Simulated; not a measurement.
## Geometry relaxation, with input and output: SrTiSi3O3 (part 1 of 3)

The run: geometry relaxation of SrTiSi3O3 (interface cell, 16 atoms in the cell). Method and program: DFT PBE, scalar-relativistic, plane waves, PAW, no spin polarisation.

The structure derives from an entry of the Crystallography Open Database. It belongs to a series of runs on one base structure; here: film shifted by (0, 0) in the plane.

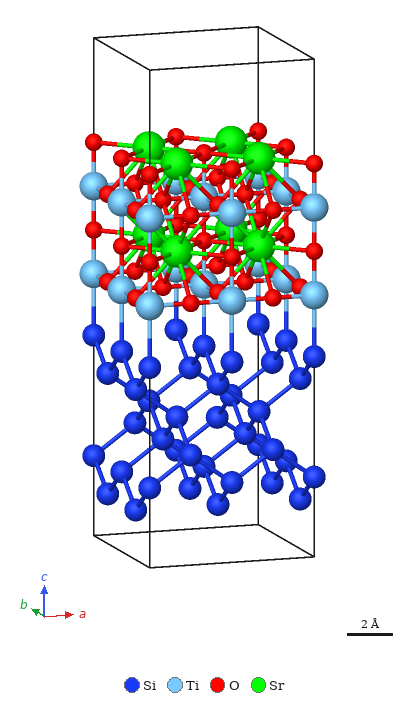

*The starting structure (ball-and-stick view of the 2 × 2 repeat of the cell, with the vacuum cut short, seen slightly off an axis).*

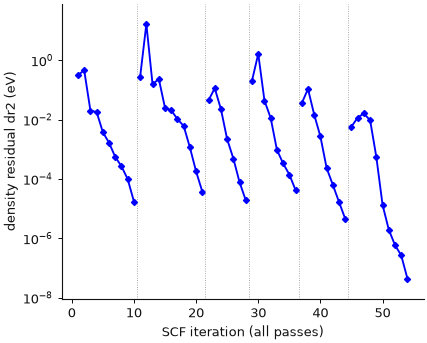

*Convergence of the self-consistent field: density residual dr2 against the SCF iteration. The dotted lines part the SCF passes of the relaxation: geometry steps, rejected trials and re-solves on a re-selected basis.*

The 6 passes take 7 to 11 iterations each, 54 in all.

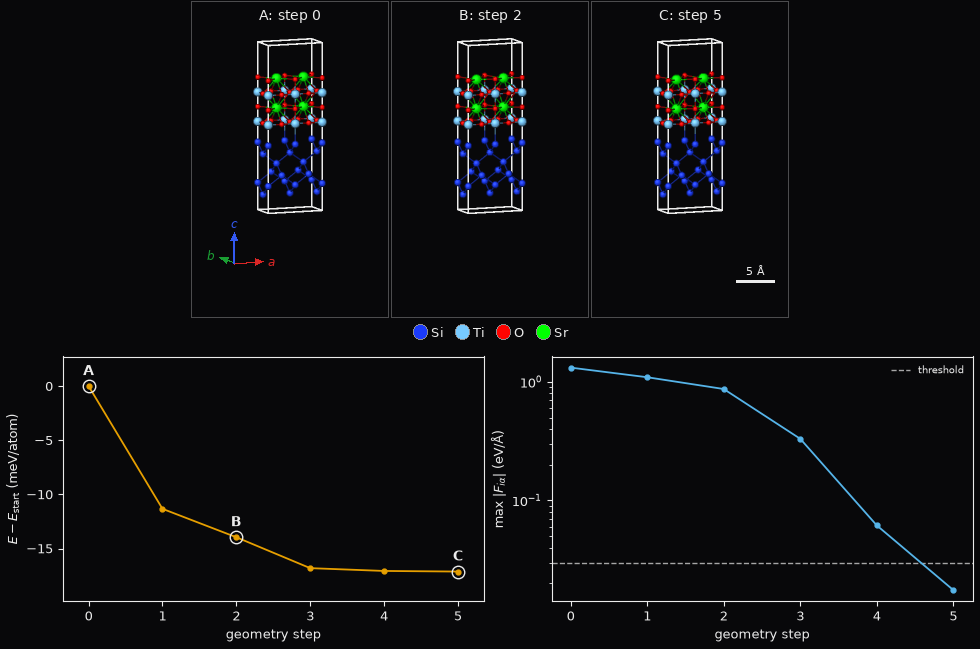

*Frames of the relaxation (ball-and-stick view of the 2 × 1 repeat of the cell, with the vacuum cut short (origin shifted), seen slightly off an axis) above the curves, on which the letters mark them (the first geometry is step 0 here and step 1 in the log).*

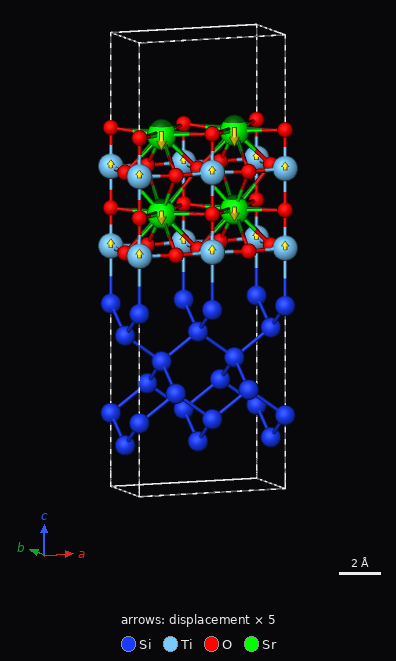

*Start (faint) and end (solid) with the displacements as yellow arrows, magnified 5 times (ball-and-stick view of the 2 × 1 repeat of the cell, with the vacuum cut short (origin shifted), seen slightly off an axis).*

Sr15 moves most: 0.20 Å. Largest moves by element: Sr 0.20 Å, Ti 0.10 Å, O 0.03 Å, Si 0.03 Å. The cell stays as it was. Distances before and after: O13–Sr15 2.776 → 2.618 Å, Sr10–O13 2.776 → 2.908 Å, O8–Sr10 2.776 → 2.647 Å, Si6–Ti7 2.790 → 2.888 Å. Among the angles that change: Sr15–O16–Sr15 180.0° → 171.0°, Sr15–O13–Sr15 88.3° → 95.2°, O9–Ti7–O9 180.0° → 173.5°. After 5 geometry steps the energy has fallen by 17.1 meV per atom. The largest force component goes from 1.3 to 0.018 eV/Å. (Atoms are counted from 1 in the order of the input.)

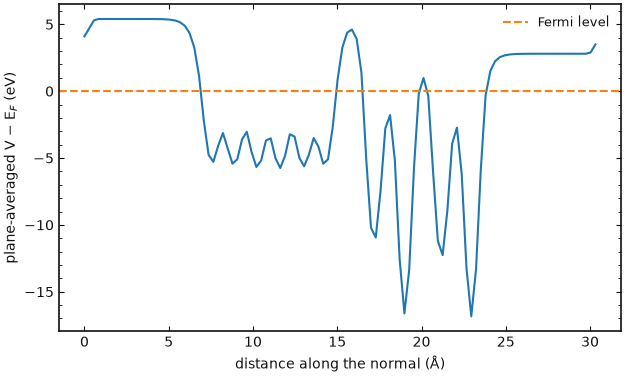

*Plane average of the electrostatic potential energy of an electron across the cell, from the Fermi level.*

The vacuum level lies 2.80 eV above the Fermi level on the upper side and 5.40 eV on the lower.

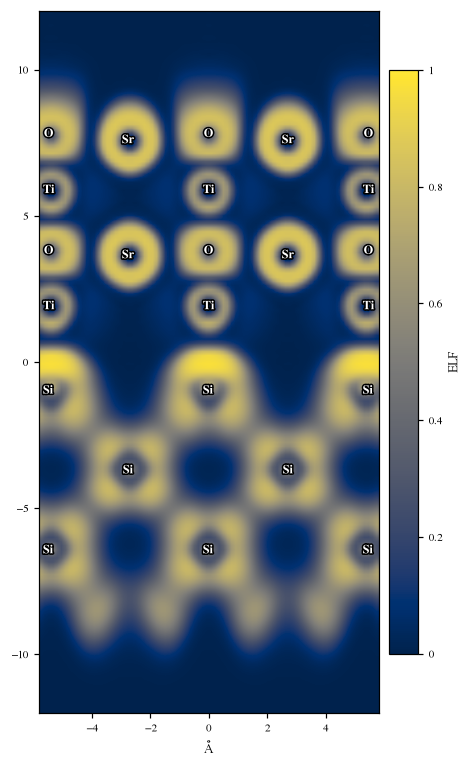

*ELF on the (110) plane of the calculation cell, a cut from vacuum to vacuum.*

Atoms in the plane: Si, Ti, Sr and O. Ti–O (1.89 Å): the ELF is about 0.25 at the midpoint; no shared pair; the contact is polar. Ti–Si (2.89 Å): the ELF is about 0.60 at the midpoint. Ti–O (1.92 Å): the ELF is about 0.25 at the midpoint (a polar contact without a shared pair, in a metal). Ti–O (2.08 Å): the ELF is about 0.15 at the midpoint (no shared pair; the contact is polar). The strong features right at Ti and Sr lie inside the PAW spheres (semicore, d or f shells) and say nothing about bonding. In a PAW calculation such maps are meaningful between the atoms, not at the nuclei.

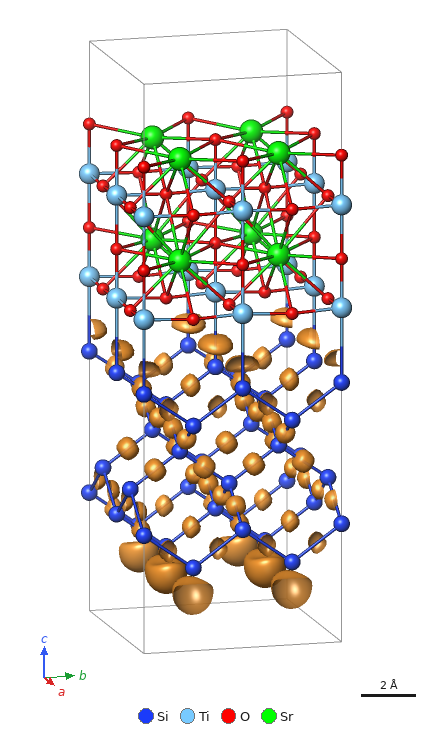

*Isosurface of the electron localisation function at 0.9 (orange), seen slightly off an axis. Only the valence region is drawn (cores and ρ < 0.01 e/Å³ removed). Sticks mark near contacts.*

Counts are for one cell; the picture repeats the cell along the surface.  Values along the shortest contacts: Ti–O (1.89 Å): the ELF is about 0.25 at the midpoint (no shared pair; the contact is polar). Si–Si (2.35 Å): the ELF peaks at about 0.95 between the atoms, as expected for localised, shared-pair bonding.

The input and output of the run follow.

**Input**
```yaml
crystal:
  lattice:
    - [3.8677060746, 0.0, 0.0]
    - [0.0, 3.8677060746, 0.0]
    - [0.0, 0.0, 30.6016081968]
  atoms:
    - { symbol: Si, position: [0.0, 0.5, 0.2450851587] }
    - { symbol: Si, position: [0.0, 0.0, 0.2897704114] }
    - { symbol: Si, position: [0.5, 0.0, 0.3344556641] }
    - { symbol: Si, position: [0.5, 0.5, 0.3791409169] }
    - { symbol: Si, position: [0.0, 0.5, 0.4238261696] }
    - { symbol: Si, position: [0.0, 0.0, 0.4685114224] }
    - { symbol: Ti, position: [0.0, 0.0, 0.5596831014] }
    - { symbol: O, position: [0.5, 0.0, 0.5596831014] }
    - { symbol: O, position: [0.0, 0.5, 0.5596831014] }
    - { symbol: Sr, position: [0.5, 0.5, 0.624760348] }
    - { symbol: O, position: [0.0, 0.0, 0.624760348] }
    - { symbol: Ti, position: [0.0, 0.0, 0.6898375947] }
    - { symbol: O, position: [0.5, 0.0, 0.6898375947] }
    - { symbol: O, position: [0.0, 0.5, 0.6898375947] }
    - { symbol: Sr, position: [0.5, 0.5, 0.7549148413] }
    - { symbol: O, position: [0.0, 0.0, 0.7549148413] }
basis:
  ecutwfc: 420
kpoints:
  mp_grid: { grid: [7, 7, 1] }
hamiltonian:
  xc: pbe
scf:
  occupations: { method: gaussian, width: 0.05 }
output:
  forces: true
  eigenvalues: true
  populations: true
  write_density: true
  write_potential: true
  elf: true
  volumetric_format: npy
relax:
  adjacent_minimum: "off"
  f_tol: 0.03
  max_steps: 70
efield:
  axis: 3
  dipole_correction: true
  ramp_width: 0.04
```

Command:
```bash
dft run input.yaml --threads 4 --pin off --max-ram 10240MiB --backend cpu --events-out ev --progress --plain --runs-dir out
```

**The program's output**
```
Engine: dft, x86_64-unknown-linux-gnu
Pseudopotentials: kind: paw
Pseudopotential: Si, paw, valence charge 4, recommended cutoff 420 eV (normal), Si.paw
Pseudopotential: Ti, paw, valence charge 12, recommended cutoff 420 eV (normal), Ti.paw
Pseudopotential: O, paw, valence charge 6, recommended cutoff 420 eV (normal), O.paw
Pseudopotential: Sr, paw, valence charge 10, recommended cutoff 420 eV (normal), Sr.paw
Functional definition: PBE
  parameter kappa = 0.804
  parameter beta = 0.06672455060314922
  exchange = pbe_x(kappa = kappa, mu = beta*pi^2/3)
  correlation = pbe_c(beta = beta)
Crystal: 16 atoms, lattice volume = 457.774 Å³
Basis set: ecut = 420 eV, 9023 PW (Γ), exchange–correlation on 54×54×432 points (8 copies of the dense FFT grid, shifted against one another)
Bands: 68, of which v1, the nominal top of the filled ones, is band 52 counted from 1 (51 counted from 0)
Symmetry: 4 space group operations
Space group: Pmm2 (ITA 25), of the structure as read, at distance tolerance 7.7e-5 Å
k-points: 16 of 49
Non-local potential: Si, projectors of the file, l = 0: 2, l = 1: 2, l = 2: 2
Non-local potential: Ti, projectors of the file, l = 0: 3, l = 1: 2, l = 2: 3, l = 3: 1
Non-local potential: O, projectors of the file, l = 0: 2, l = 1: 2, l = 2: 1
Non-local potential: Sr, projectors of the file, l = 0: 3, l = 1: 2, l = 2: 2
PAW form: soft (Blöchl's): semilocal exchange-correlation on the pseudo side does not see the compensation charge
PAW one-centre angular grid: Si, 110 points (default); XC on 64 Gauss nodes
PAW one-centre angular grid: Ti, 590 points (default); XC on 64 Gauss nodes
PAW one-centre angular grid: O, 110 points (default); XC on 64 Gauss nodes
PAW one-centre angular grid: Sr, 110 points (default); XC on 64 Gauss nodes
Initial density: superposition of atomic densities (neutral atoms: chi_scale 0, normalization atom), corrected by the library's trained network
Initial wavefunctions: pseudopotential atomic-orbital guess
Functional: x = pbe(κ = 0.804, μ = 0.2195149727645171), c = pbe(β = 0.06672455060314922)
SCF iter   1: F=—  HF=-19318.068427 eV  |F-HF|=—  |Δ(HF+E_count)|=         —  Δρ=4.40e-3  dr2=3.18e-1  ethr=1.77e-3  p=0.293 e·Å  D=1.16e-1 V/Å  ΔV_dip=-3.54 eV  dr2_dipole=2.37e-3  V_vac-E_F(+/−)=1.78/5.32 eV  ⟨swp⟩=9.9  Hψ=5988  notcnv=0  defer=32
efield: sawtooth ramp at fractional position 0.9800 (placed from the atoms, in the widest stretch of the axis that holds none; the zero of the levels goes with the place), width 0.0400; the density the first Hamiltonian is built on has a dipole p = 0.293 e·Å; the dipole correction subtracts the counter field D = 1.16e-1 V/Å, which shifts the + side's vacuum level by -3.54 eV against the − side's; the planar-averaged density in the ramp window peaks in size at 3.3e-5 e/Å³
preconditioner: auto → LDOS  [metal: Δε(μ)=0.014 eV  Ē_g=10.077 eV  σ=0.050 eV  W_gap=0.16  n_scr=72 (ndim 8)  ℏωp=15.9 eV  f_vac=0.393  D(μ)=6.02/eV (n_scr^D=14)  β→1.0]
SCF iter   2: F=—  HF=-19318.080594 eV  |F-HF|=—  |Δ(HF+E_count)|=   1.22e-2  Δρ=6.31e-3  dr2=4.67e-1  ethr=3.06e-4  p=0.235 e·Å  D=9.29e-2 V/Å  ΔV_dip=-2.84 eV  dr2_dipole=3.21e-2  V_vac-E_F(+/−)=2.56/5.40 eV  ⟨swp⟩=3.2  Hψ=1833  notcnv=0  defer=147
SCF iter   3: F=—  HF=-19318.045512 eV  |F-HF|=—  |Δ(HF+E_count)|=   3.51e-2  Δρ=1.61e-3  dr2=2.05e-2  ethr=3.06e-4  p=0.263 e·Å  D=1.04e-1 V/Å  ΔV_dip=-3.19 eV  dr2_dipole=5.41e-6  V_vac-E_F(+/−)=2.18/5.37 eV  ⟨swp⟩=2.8  Hψ=1565  notcnv=0  defer=151
SCF iter   4: F=—  HF=-19318.045430 eV  |F-HF|=—  |Δ(HF+E_count)|=   8.17e-5  Δρ=1.55e-3  dr2=1.83e-2  ethr=1.97e-5  p=0.263 e·Å  D=1.04e-1 V/Å  ΔV_dip=-3.18 eV  dr2_dipole=9.22e-4  V_vac-E_F(+/−)=2.19/5.37 eV  ⟨swp⟩=2.4  Hψ=2033  notcnv=0  defer=143
SCF iter   5: F=—  HF=-19318.043337 eV  |F-HF|=—  |Δ(HF+E_count)|=   2.09e-3  Δρ=5.81e-4  dr2=3.84e-3  ethr=1.76e-5  p=0.261 e·Å  D=1.03e-1 V/Å  ΔV_dip=-3.16 eV  dr2_dipole=5.94e-7  V_vac-E_F(+/−)=2.22/5.37 eV  ⟨swp⟩=2.0  Hψ=1399  notcnv=0  defer=143
SCF iter   6: F=—  HF=-19318.043034 eV  |F-HF|=—  |Δ(HF+E_count)|=   3.03e-4  Δρ=2.82e-4  dr2=1.67e-3  ethr=3.69e-6  p=0.261 e·Å  D=1.03e-1 V/Å  ΔV_dip=-3.16 eV  dr2_dipole=3.40e-4  V_vac-E_F(+/−)=2.21/5.37 eV  ⟨swp⟩=2.0  Hψ=1297  notcnv=0  defer=145
SCF iter   7: F=—  HF=-19318.043011 eV  |F-HF|=—  |Δ(HF+E_count)|=   2.33e-5  Δρ=1.78e-4  dr2=5.57e-4  ethr=1.61e-6  p=0.262 e·Å  D=1.03e-1 V/Å  ΔV_dip=-3.16 eV  dr2_dipole=3.46e-5  V_vac-E_F(+/−)=2.21/5.37 eV  ⟨swp⟩=1.8  Hψ=1088  notcnv=0  defer=144
SCF iter   8: F=—  HF=-19318.042990 eV  |F-HF|=—  |Δ(HF+E_count)|=   2.11e-5  Δρ=1.60e-4  dr2=2.70e-4  ethr=5.36e-7  p=0.261 e·Å  D=1.03e-1 V/Å  ΔV_dip=-3.15 eV  dr2_dipole=7.91e-5  V_vac-E_F(+/−)=2.22/5.37 eV  ⟨swp⟩=2.0  Hψ=1311  notcnv=0  defer=144
SCF iter   9: F=—  HF=-19318.042978 eV  |F-HF|=—  |Δ(HF+E_count)|=   1.15e-5  Δρ=8.42e-5  dr2=9.95e-5  ethr=2.60e-7  p=0.261 e·Å  D=1.03e-1 V/Å  ΔV_dip=-3.15 eV  dr2_dipole=2.69e-5  V_vac-E_F(+/−)=2.22/5.37 eV  ⟨swp⟩=1.9  Hψ=974  notcnv=0  defer=144
SCF iter  10: F=-19318.042964 eV  HF=-19318.042978 eV  |F-HF|=1.38e-5  |Δ(HF+E_count)|=   4.86e-7  Δρ=2.98e-5  dr2=1.76e-5  ethr=2.16e-8  p=0.261 e·Å  D=1.03e-1 V/Å  ΔV_dip=-3.15 eV  dr2_dipole=1.12e-8  V_vac-E_F(+/−)=2.22/5.37 eV  ⟨swp⟩=22.9  Hψ=12127  notcnv=0
SCF 1 converged in 10 iterations: F = -19318.042964 eV  dr2 = 1.76e-5
  greatest PAW one-centre occupation: 0.999 electrons in one spin orbital (limit 2), on the Ti atom at site 11 (counted from 0), in its partial waves of l = 0
relax step   1: F+E_penalty+E_count = -19318.04296375 eV  Δ(F+E_penalty+E_count) = +0.000e0 eV  max|allowed force component| = 1.319e0 eV/Å  Δτ_max = 0.0000 Å  (10 SCF iters, dr2 threshold 2.25e-5 eV, accepted)
Initial density: handed on by an earlier stage of this run
Initial wavefunctions: those handed on with the density
iter 1 solved again at ethr=2.67e-4 eV; its pass at ethr=3.10e-3 eV (dr2=2.78e-1 eV) is discarded
```

Time and hardware: the PBE relaxation behind this (16 atoms in its input) took 3 min on 4 threads of Intel Xeon at 2.7 GHz, with a peak memory of 1.3 GiB. The host was shared, so the time is rough. The program was a development build.
